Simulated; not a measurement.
# LiMgH (singlet): SPW92, PBE, r2SCAN, PBE0, B3LYP over a scan of the angle Li1–Mg2–H3, cc-pVTZ, part 2 of 3

Gaussian basis; cc-pVTZ, all electrons in the functionals. Earlier steps stand in the parts before.

**17. r2SCAN, 84.1°**

in.yaml reads:

```yaml
crystal:
  periodic: [false, false, false]
  atoms:
    - {symbol: Li, position_ang: [1.585326, 0.000000, 1.503044]}
    - {symbol: Mg, position_ang: [-0.486343, 0.000000, -0.365572]}
    - {symbol: H, position_ang: [0.810390, 0.000000, -1.535207]}
basis:
  gaussian: {orbitals: cc-pVTZ}
magnetization: {spin_polarized: true, initial_magnetization: 0}
hamiltonian: {xc: {name: r2SCAN}}
output: {forces: true}
```

Started as:

```sh
$ dft run in.yaml --threads 1 --pin off --events-out ev --progress --plain --max-ram 2393MiB
```

Standard output:

```text
Functional definition: r2SCAN
  name "r2SCAN"
  cite "Furness, Kaplan, Ning, Perdew & Sun, J. Phys. Chem. Lett. 11, 8208 (2020) doi:10.1021/acs.jpclett.0c02405"
  cite "Furness, Kaplan, Ning, Perdew & Sun, J. Phys. Chem. Lett. 11, 9248 (2020) doi:10.1021/acs.jpclett.0c03077"
  parent r2scan
  parameter k0 = 0.174
  parameter k1 = 0.065
  parameter a1 = 4.9479
  exchange = r2scan_x(k0 = k0, k1 = k1, a1 = a1)
  correlation = r2scan_c
462 factors; their error is unknown
mean field evaluation 1: about -5661.4219 eV, gradient 9.8e0 eV
mean field evaluation 2: about -5660.9080 eV, gradient 1.0e1 eV
mean field evaluation 4: about -5662.4579 eV, gradient 2.2e0 eV
mean field evaluation 8: about -5662.5713 eV, gradient 8.8e-2 eV
mean field evaluation 16: about -5662.5517 eV, gradient 3.7e-4 eV
mean field evaluation 32: about -5661.3344 eV, gradient 3.2e0 eV
mean field evaluation 64: about -5662.5113 eV, gradient 1.4e0 eV
mean field -5662.64370051 eV, -208.0983177160 hartree, gradient 2.5e-5 eV, S^2 0.482379; 6 other end points of the search recorded, 0 dependent functions left out
the calculation of the forces begins
reference -5662.64373908 eV, -208.0983191333 hartree; 8, 8 occupied and 70, 70 virtual orbitals, 462 factors
Total energy: -5662.64373908 eV, -208.0983191333 hartree
Atom 0 at     1.585326     0.000000     1.503044 Å, force    -0.035180    -0.000000     0.071612 eV/Å
Atom 1 at    -0.486343     0.000000    -0.365572 Å, force    -0.147909    -0.000000     0.258633 eV/Å
Atom 2 at     0.810390     0.000000    -1.535207 Å, force     0.183089     0.000000    -0.330245 eV/Å
Dipole moment:     0.576049    -0.000000     0.443129 e Å
```

Run time: 21 s. Hardware: 1 thread of Arm Neoverse V1, shared host.

From the report: ⟨S²⟩ of the determinant 0.482 (pure singlet: 0.00).

**18. r2SCAN, 102.8°**

in.yaml reads:

```yaml
crystal:
  periodic: [false, false, false]
  atoms:
    - {symbol: Li, position_ang: [1.331949, 0.000000, 1.753802]}
    - {symbol: Mg, position_ang: [-0.408613, 0.000000, -0.426562]}
    - {symbol: H, position_ang: [0.680868, 0.000000, -1.791331]}
basis:
  gaussian: {orbitals: cc-pVTZ}
magnetization: {spin_polarized: true, initial_magnetization: 0}
hamiltonian: {xc: {name: r2SCAN}}
output: {forces: true}
```

Launched as before.

Standard output:

```text
Functional definition: r2SCAN
  name "r2SCAN"
  cite "Furness, Kaplan, Ning, Perdew & Sun, J. Phys. Chem. Lett. 11, 8208 (2020) doi:10.1021/acs.jpclett.0c02405"
  cite "Furness, Kaplan, Ning, Perdew & Sun, J. Phys. Chem. Lett. 11, 9248 (2020) doi:10.1021/acs.jpclett.0c03077"
  parent r2scan
  parameter k0 = 0.174
  parameter k1 = 0.065
  parameter a1 = 4.9479
  exchange = r2scan_x(k0 = k0, k1 = k1, a1 = a1)
  correlation = r2scan_c
462 factors; their error is unknown
mean field evaluation 1: about -5661.7039 eV, gradient 9.6e0 eV
mean field evaluation 2: about -5660.6277 eV, gradient 1.1e1 eV
mean field evaluation 4: about -5662.7443 eV, gradient 1.7e0 eV
mean field evaluation 8: about -5662.8023 eV, gradient 7.2e-2 eV
mean field evaluation 16: about -5662.7827 eV, gradient 3.1e-5 eV
mean field evaluation 32: about -5661.3257 eV, gradient 3.9e0 eV
mean field evaluation 64: about -5661.5740 eV, gradient 4.4e0 eV
mean field -5662.79978534 eV, -208.1040537277 hartree, gradient 1.6e-5 eV, S^2 0.234260; 8 other end points of the search recorded, 0 dependent functions left out
the calculation of the forces begins
reference -5662.79982316 eV, -208.1040551174 hartree; 8, 8 occupied and 70, 70 virtual orbitals, 462 factors
Total energy: -5662.79982316 eV, -208.1040551174 hartree
Atom 0 at     1.331949     0.000000     1.753802 Å, force    -0.122686     0.000000     0.227000 eV/Å
Atom 1 at    -0.408613     0.000000    -0.426562 Å, force     0.281043     0.000000     0.182815 eV/Å
Atom 2 at     0.680868     0.000000    -1.791331 Å, force    -0.158357    -0.000000    -0.409815 eV/Å
Dipole moment:     0.336184     0.000000     0.694034 e Å
```

Run time: 20 s. Hardware: 1 thread of Arm Neoverse V1, shared host.

From the report: ⟨S²⟩ of the determinant 0.234 (pure singlet: 0.00).

**19. r2SCAN, 124.2°**

in.yaml reads:

```yaml
crystal:
  periodic: [false, false, false]
  atoms:
    - {symbol: Li, position_ang: [0.999005, 0.000000, 1.983249]}
    - {symbol: Mg, position_ang: [-0.306473, 0.000000, -0.482368]}
    - {symbol: H, position_ang: [0.510673, 0.000000, -2.025688]}
basis:
  gaussian: {orbitals: cc-pVTZ}
magnetization: {spin_polarized: true, initial_magnetization: 0}
hamiltonian: {xc: {name: r2SCAN}}
```

Launched as before.

Standard output, shortened:

```text
Functional definition: r2SCAN
  name "r2SCAN"
  cite "Furness, Kaplan, Ning, Perdew & Sun, J. Phys. Chem. Lett. 11, 8208 (2020) doi:10.1021/acs.jpclett.0c02405"
  cite "Furness, Kaplan, Ning, Perdew & Sun, J. Phys. Chem. Lett. 11, 9248 (2020) doi:10.1021/acs.jpclett.0c03077"
  parent r2scan
[...]
462 factors; their error is unknown
[...]
mean field -5663.06437944 eV, -208.1137773813 hartree, gradient 9.2e-6 eV, S^2 0.000000; 4 other end points of the search recorded, 0 dependent functions left out
reference -5663.06441548 eV, -208.1137787060 hartree; 8, 8 occupied and 70, 70 virtual orbitals, 462 factors
Total energy: -5663.06441548 eV, -208.1137787060 hartree
```

Wall time 15 s (1 thread of Arm Neoverse V1, shared host).

From the report: ⟨S²⟩ of the determinant 0.000 (pure singlet: 0.00).

**20. r2SCAN, 143.6°**

in.yaml reads:

```yaml
crystal:
  periodic: [false, false, false]
  atoms:
    - {symbol: Li, position_ang: [0.666818, 0.000000, 2.131823]}
    - {symbol: Mg, position_ang: [-0.204565, 0.000000, -0.518504]}
    - {symbol: H, position_ang: [0.340865, 0.000000, -2.177441]}
basis:
  gaussian: {orbitals: cc-pVTZ}
magnetization: {spin_polarized: true, initial_magnetization: 0}
hamiltonian: {xc: {name: r2SCAN}}
```

Launched as before.

Standard output, shortened:

```text
Functional definition: r2SCAN
  name "r2SCAN"
  cite "Furness, Kaplan, Ning, Perdew & Sun, J. Phys. Chem. Lett. 11, 8208 (2020) doi:10.1021/acs.jpclett.0c02405"
  cite "Furness, Kaplan, Ning, Perdew & Sun, J. Phys. Chem. Lett. 11, 9248 (2020) doi:10.1021/acs.jpclett.0c03077"
  parent r2scan
[...]
462 factors; their error is unknown
[...]
mean field -5663.25434655 eV, -208.1207585440 hartree, gradient 1.2e-5 eV, S^2 0.000000; 3 other end points of the search recorded, 0 dependent functions left out
reference -5663.25438170 eV, -208.1207598357 hartree; 8, 8 occupied and 70, 70 virtual orbitals, 462 factors
Total energy: -5663.25438170 eV, -208.1207598357 hartree
```

It took 9.5 s on 1 thread of Arm Neoverse V1, shared host.

From the report: ⟨S²⟩ of the determinant 0.000 (pure singlet: 0.00).

**21. r2SCAN, 158.8°**

in.yaml reads:

```yaml
crystal:
  periodic: [false, false, false]
  atoms:
    - {symbol: Li, position_ang: [0.235059, 0.000000, 2.400361]}
    - {symbol: Mg, position_ang: [-0.278147, 0.000000, -0.341930]}
    - {symbol: H, position_ang: [0.043088, 0.000000, -2.058430]}
basis:
  gaussian: {orbitals: cc-pVTZ}
magnetization: {spin_polarized: true, initial_magnetization: 0}
hamiltonian: {xc: {name: r2SCAN}}
output: {forces: true}
```

Launched as before.

Standard output, shortened:

```text
Functional definition: r2SCAN
  name "r2SCAN"
  cite "Furness, Kaplan, Ning, Perdew & Sun, J. Phys. Chem. Lett. 11, 8208 (2020) doi:10.1021/acs.jpclett.0c02405"
  cite "Furness, Kaplan, Ning, Perdew & Sun, J. Phys. Chem. Lett. 11, 9248 (2020) doi:10.1021/acs.jpclett.0c03077"
  parent r2scan
[...]
462 factors; their error is unknown
[...]
reference -5663.34845796 eV, -208.1242170745 hartree; 8, 8 occupied and 70, 70 virtual orbitals, 462 factors
Total energy: -5663.34845796 eV, -208.1242170745 hartree
Atom 0 at     0.235059     0.000000     2.400361 Å, force    -0.086244    -0.000000     0.048831 eV/Å
Atom 1 at    -0.278147     0.000000    -0.341930 Å, force     0.227060    -0.000000     0.012981 eV/Å
Atom 2 at     0.043088     0.000000    -2.058430 Å, force    -0.140816     0.000000    -0.061812 eV/Å
Dipole moment:     0.066681     0.000000     1.195976 e Å
```

Wall time 7 s (1 thread of Arm Neoverse V1, shared host).

From the report: ⟨S²⟩ of the determinant 0.000 (pure singlet: 0.00).

**22. r2SCAN, 180.0°**

in.yaml reads:

```yaml
crystal:
  periodic: [false, false, false]
  atoms:
    - {symbol: Li, position_ang: [0.000000, 0.000000, 2.442033]}
    - {symbol: Mg, position_ang: [0.000000, 0.000000, -0.347867]}
    - {symbol: H, position_ang: [0.000000, 0.000000, -2.094167]}
basis:
  gaussian: {orbitals: cc-pVTZ}
magnetization: {spin_polarized: true, initial_magnetization: 0}
hamiltonian: {xc: {name: r2SCAN}}
```

Same command.

Standard output, shortened:

```text
Functional definition: r2SCAN
  name "r2SCAN"
  cite "Furness, Kaplan, Ning, Perdew & Sun, J. Phys. Chem. Lett. 11, 8208 (2020) doi:10.1021/acs.jpclett.0c02405"
  cite "Furness, Kaplan, Ning, Perdew & Sun, J. Phys. Chem. Lett. 11, 9248 (2020) doi:10.1021/acs.jpclett.0c03077"
  parent r2scan
[...]
462 factors; their error is unknown
[...]
mean field -5663.39688311 eV, -208.1259966660 hartree, gradient 5.6e-6 eV, S^2 0.000000; 2 other end points of the search recorded, 0 dependent functions left out
reference -5663.39691797 eV, -208.1259979470 hartree; 8, 8 occupied and 70, 70 virtual orbitals, 462 factors
Total energy: -5663.39691797 eV, -208.1259979470 hartree
```

Wall time 9.5 s (1 thread of Arm Neoverse V1, shared host).

From the report: ⟨S²⟩ of the determinant 0.000 (pure singlet: 0.00).

**23. PBE0, 73.0°**

in.yaml reads:

```yaml
crystal:
  periodic: [false, false, false]
  atoms:
    - {symbol: Li, position_ang: [1.716191, 0.000000, 1.334836]}
    - {symbol: Mg, position_ang: [-0.526490, 0.000000, -0.324660]}
    - {symbol: H, position_ang: [0.877286, 0.000000, -1.363399]}
basis:
  gaussian: {orbitals: cc-pVTZ}
magnetization: {spin_polarized: true, initial_magnetization: 0}
hamiltonian: {xc: {name: PBE0}}
output: {forces: true, orbitals: {seedname: orbitals}}
```

The command is unchanged.

Standard output, shortened:

```text
Functional definition: PBE0
  name "PBE0"
  cite "Adamo & Barone, J. Chem. Phys. 110, 6158 (1999) doi:10.1063/1.478522"
  cite "Perdew, Burke & Ernzerhof, Phys. Rev. Lett. 77, 3865 (1996) doi:10.1103/PhysRevLett.77.3865"
  parent pbe
[...]
476 factors; their error is unknown
[...]
mean field -5660.09271420 eV, -208.0045706982 hartree, gradient 1.8e-5 eV, S^2 0.475182; 6 other end points of the search recorded, 0 dependent functions left out
[...]
reference -5660.09275060 eV, -208.0045720359 hartree; 8, 8 occupied and 70, 70 virtual orbitals, 476 factors
Total energy: -5660.09275060 eV, -208.0045720359 hartree
Atom 0 at     1.716191     0.000000     1.334836 Å, force    -0.152160    -0.000000    -0.175230 eV/Å
Atom 1 at    -0.526490     0.000000    -0.324660 Å, force    -0.318230     0.000000     0.423231 eV/Å
Atom 2 at     0.877286     0.000000    -1.363399 Å, force     0.470390    -0.000000    -0.248000 eV/Å
Dipole moment:     0.684420    -0.000000     0.261099 e Å
```

Run time: 5.5 s. Hardware: 1 thread of Arm Neoverse V1, shared host.

From the report: ⟨S²⟩ of the determinant 0.475 (pure singlet: 0.00).

**24. PBE0, 84.1°**

in.yaml reads:

```yaml
crystal:
  periodic: [false, false, false]
  atoms:
    - {symbol: Li, position_ang: [1.585326, 0.000000, 1.503044]}
    - {symbol: Mg, position_ang: [-0.486343, 0.000000, -0.365572]}
    - {symbol: H, position_ang: [0.810390, 0.000000, -1.535207]}
basis:
  gaussian: {orbitals: cc-pVTZ}
magnetization: {spin_polarized: true, initial_magnetization: 0}
hamiltonian: {xc: {name: PBE0}}
output: {forces: true, orbitals: {seedname: orbitals}}
```

Launched as before.

Standard output, shortened:

```text
Functional definition: PBE0
  name "PBE0"
  cite "Adamo & Barone, J. Chem. Phys. 110, 6158 (1999) doi:10.1063/1.478522"
  cite "Perdew, Burke & Ernzerhof, Phys. Rev. Lett. 77, 3865 (1996) doi:10.1103/PhysRevLett.77.3865"
  parent pbe
[...]
476 factors; their error is unknown
[...]
mean field -5660.12102995 eV, -208.0056112828 hartree, gradient 1.0e-5 eV, S^2 0.300942; 6 other end points of the search recorded, 0 dependent functions left out
[...]
reference -5660.12106598 eV, -208.0056126069 hartree; 8, 8 occupied and 70, 70 virtual orbitals, 476 factors
Total energy: -5660.12106598 eV, -208.0056126069 hartree
Atom 0 at     1.585326     0.000000     1.503044 Å, force    -0.151067     0.000000     0.060198 eV/Å
Atom 1 at    -0.486343     0.000000    -0.365572 Å, force     0.018966    -0.000000     0.372817 eV/Å
Atom 2 at     0.810390     0.000000    -1.535207 Å, force     0.132101     0.000000    -0.433016 eV/Å
Dipole moment:     0.520221    -0.000000     0.402071 e Å
```

It took 6 s on 1 thread of Arm Neoverse V1, shared host.

From the report: ⟨S²⟩ of the determinant 0.301 (pure singlet: 0.00).

**25. PBE0, 102.8°**

in.yaml reads:

```yaml
crystal:
  periodic: [false, false, false]
  atoms:
    - {symbol: Li, position_ang: [1.331949, 0.000000, 1.753802]}
    - {symbol: Mg, position_ang: [-0.408613, 0.000000, -0.426562]}
    - {symbol: H, position_ang: [0.680868, 0.000000, -1.791331]}
basis:
  gaussian: {orbitals: cc-pVTZ}
magnetization: {spin_polarized: true, initial_magnetization: 0}
hamiltonian: {xc: {name: PBE0}}
output: {forces: true, orbitals: {seedname: orbitals}}
```

The command is unchanged.

Standard output, shortened:

```text
Functional definition: PBE0
  name "PBE0"
  cite "Adamo & Barone, J. Chem. Phys. 110, 6158 (1999) doi:10.1063/1.478522"
  cite "Perdew, Burke & Ernzerhof, Phys. Rev. Lett. 77, 3865 (1996) doi:10.1103/PhysRevLett.77.3865"
  parent pbe
[...]
476 factors; their error is unknown
[...]
mean field -5660.34277764 eV, -208.0137603602 hartree, gradient 9.4e-6 eV, S^2 0.000000; 3 other end points of the search recorded, 0 dependent functions left out
[...]
reference -5660.34281158 eV, -208.0137616075 hartree; 8, 8 occupied and 70, 70 virtual orbitals, 476 factors
Total energy: -5660.34281158 eV, -208.0137616075 hartree
Atom 0 at     1.331949     0.000000     1.753802 Å, force    -0.234958     0.000000     0.177778 eV/Å
Atom 1 at    -0.408613     0.000000    -0.426562 Å, force     0.447291    -0.000000     0.310477 eV/Å
Atom 2 at     0.680868     0.000000    -1.791331 Å, force    -0.212333     0.000000    -0.488256 eV/Å
Dipole moment:     0.321859     0.000000     0.673206 e Å
```

Run time: 6 s. Hardware: 1 thread of Arm Neoverse V1, shared host.

From the report: ⟨S²⟩ of the determinant 0.000 (pure singlet: 0.00).

**26. PBE0, 124.2°**

in.yaml reads:

```yaml
crystal:
  periodic: [false, false, false]
  atoms:
    - {symbol: Li, position_ang: [0.999005, 0.000000, 1.983249]}
    - {symbol: Mg, position_ang: [-0.306473, 0.000000, -0.482368]}
    - {symbol: H, position_ang: [0.510673, 0.000000, -2.025688]}
basis:
  gaussian: {orbitals: cc-pVTZ}
magnetization: {spin_polarized: true, initial_magnetization: 0}
hamiltonian: {xc: {name: PBE0}}
output: {orbitals: {seedname: orbitals}}
```

Launched as before.

Standard output, shortened:

```text
Functional definition: PBE0
  name "PBE0"
  cite "Adamo & Barone, J. Chem. Phys. 110, 6158 (1999) doi:10.1063/1.478522"
  cite "Perdew, Burke & Ernzerhof, Phys. Rev. Lett. 77, 3865 (1996) doi:10.1103/PhysRevLett.77.3865"
  parent pbe
[...]
476 factors; their error is unknown
[...]
mean field -5660.62804081 eV, -208.0242435883 hartree, gradient 9.9e-6 eV, S^2 0.000000; 3 other end points of the search recorded, 0 dependent functions left out
reference -5660.62807520 eV, -208.0242448520 hartree; 8, 8 occupied and 70, 70 virtual orbitals, 476 factors
Total energy: -5660.62807520 eV, -208.0242448520 hartree
```

Run time: 5 s. Hardware: 1 thread of Arm Neoverse V1, shared host.

From the report: ⟨S²⟩ of the determinant 0.000 (pure singlet: 0.00).

**27. PBE0, 143.6°**

in.yaml reads:

```yaml
crystal:
  periodic: [false, false, false]
  atoms:
    - {symbol: Li, position_ang: [0.666818, 0.000000, 2.131823]}
    - {symbol: Mg, position_ang: [-0.204565, 0.000000, -0.518504]}
    - {symbol: H, position_ang: [0.340865, 0.000000, -2.177441]}
basis:
  gaussian: {orbitals: cc-pVTZ}
magnetization: {spin_polarized: true, initial_magnetization: 0}
hamiltonian: {xc: {name: PBE0}}
output: {orbitals: {seedname: orbitals}}
```

Launched as before.

Standard output, shortened:

```text
Functional definition: PBE0
  name "PBE0"
  cite "Adamo & Barone, J. Chem. Phys. 110, 6158 (1999) doi:10.1063/1.478522"
  cite "Perdew, Burke & Ernzerhof, Phys. Rev. Lett. 77, 3865 (1996) doi:10.1103/PhysRevLett.77.3865"
  parent pbe
[...]
476 factors; their error is unknown
[...]
mean field -5660.81822955 eV, -208.0312328957 hartree, gradient 3.0e-5 eV, S^2 0.000000; 3 other end points of the search recorded, 0 dependent functions left out
reference -5660.81826454 eV, -208.0312341813 hartree; 8, 8 occupied and 70, 70 virtual orbitals, 476 factors
Total energy: -5660.81826454 eV, -208.0312341813 hartree
```

Wall time 2.8 s (1 thread of Arm Neoverse V1, shared host).

From the report: ⟨S²⟩ of the determinant 0.000 (pure singlet: 0.00).

Orbitals, density, ELF and potential are computed afterwards from the orbital file.

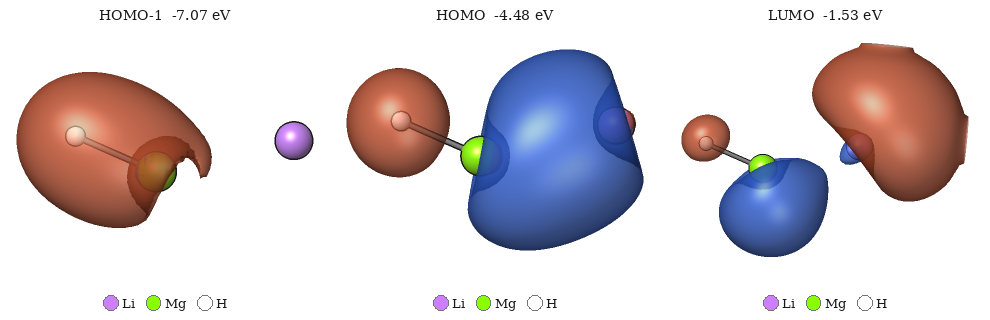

PBE0/cc-pVTZ orbitals (alpha spin) near the gap, drawn at the value that encloses 70 % of each; the two colours are the two signs. The LUMO is diffuse and is cut off by the edge of the grid.

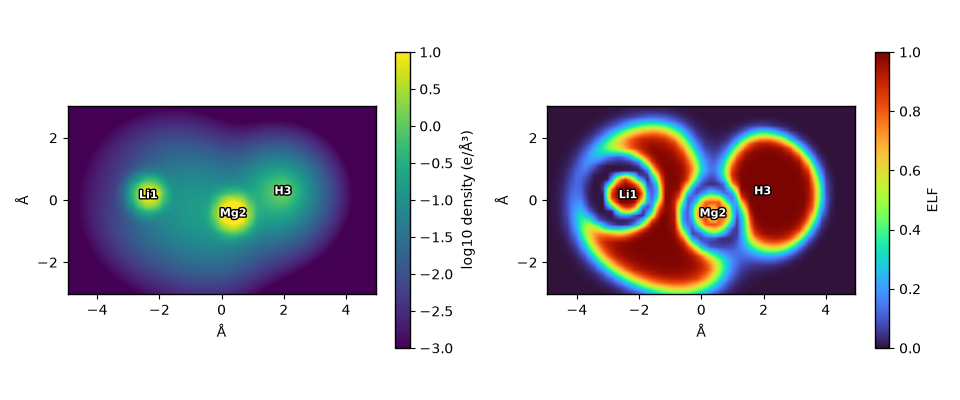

Density (left) and ELF (right) in a plane through or near 3 of the atoms.

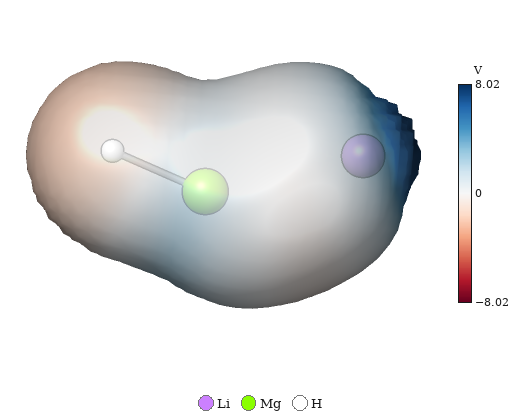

The potential that a unit positive charge feels on the 0.002 e/bohr³ surface, from -1.85 to 8.02 V.

**28. PBE0, 158.8°**

in.yaml reads:

```yaml
crystal:
  periodic: [false, false, false]
  atoms:
    - {symbol: Li, position_ang: [0.235059, 0.000000, 2.400361]}
    - {symbol: Mg, position_ang: [-0.278147, 0.000000, -0.341930]}
    - {symbol: H, position_ang: [0.043088, 0.000000, -2.058430]}
basis:
  gaussian: {orbitals: cc-pVTZ}
magnetization: {spin_polarized: true, initial_magnetization: 0}
hamiltonian: {xc: {name: PBE0}}
output: {forces: true, orbitals: {seedname: orbitals}}
```

Same command.

Standard output, shortened:

```text
Functional definition: PBE0
  name "PBE0"
  cite "Adamo & Barone, J. Chem. Phys. 110, 6158 (1999) doi:10.1063/1.478522"
  cite "Perdew, Burke & Ernzerhof, Phys. Rev. Lett. 77, 3865 (1996) doi:10.1103/PhysRevLett.77.3865"
  parent pbe
[...]
476 factors; their error is unknown
[...]
mean field -5660.91212177 eV, -208.0346833710 hartree, gradient 2.7e-5 eV, S^2 0.000000; 3 other end points of the search recorded, 0 dependent functions left out
[...]
reference -5660.91215721 eV, -208.0346846735 hartree; 8, 8 occupied and 70, 70 virtual orbitals, 476 factors
Total energy: -5660.91215721 eV, -208.0346846735 hartree
Atom 0 at     0.235059     0.000000     2.400361 Å, force    -0.092448    -0.000000     0.014211 eV/Å
Atom 1 at    -0.278147     0.000000    -0.341930 Å, force     0.234059     0.000000     0.040997 eV/Å
Atom 2 at     0.043088     0.000000    -2.058430 Å, force    -0.141612    -0.000000    -0.055208 eV/Å
Dipole moment:     0.059062     0.000000     1.175395 e Å
```

Run time: 3.1 s. Hardware: 1 thread of Arm Neoverse V1, shared host.

From the report: ⟨S²⟩ of the determinant 0.000 (pure singlet: 0.00).

The fields below are evaluated on a grid from the run's orbitals.

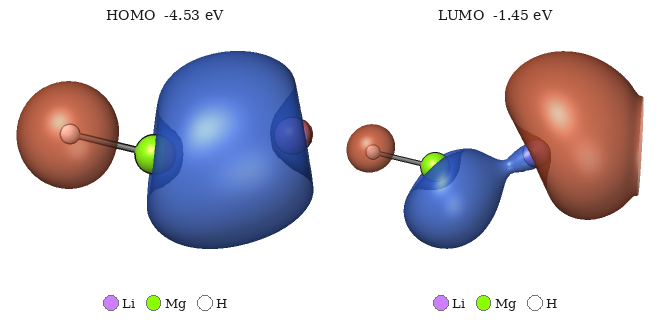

PBE0/cc-pVTZ orbitals (alpha spin) near the gap, drawn at the value that encloses 70 % of each; the two colours are the two signs. The LUMO is diffuse and is cut off by the edge of the grid.

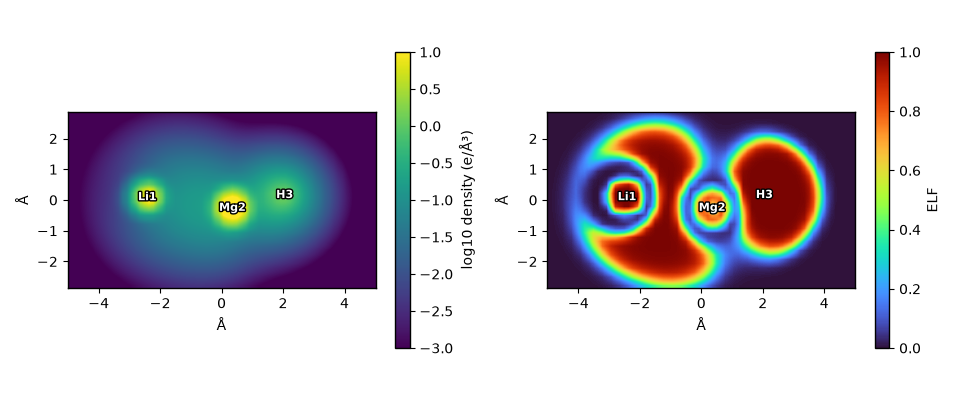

Density (left) and ELF (right) in a plane through or near 3 of the atoms.

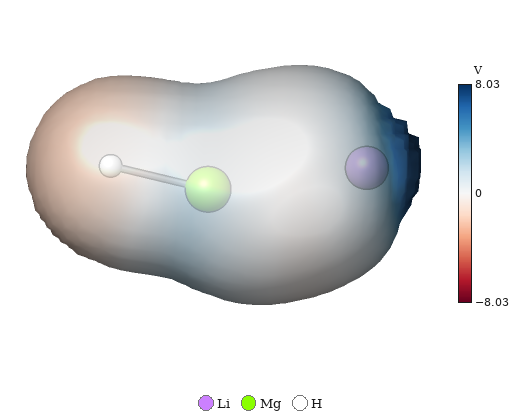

The potential that a unit positive charge feels on the 0.002 e/bohr³ surface, from -1.84 to 8.03 V.

(Part 2 of 3 ends here.)
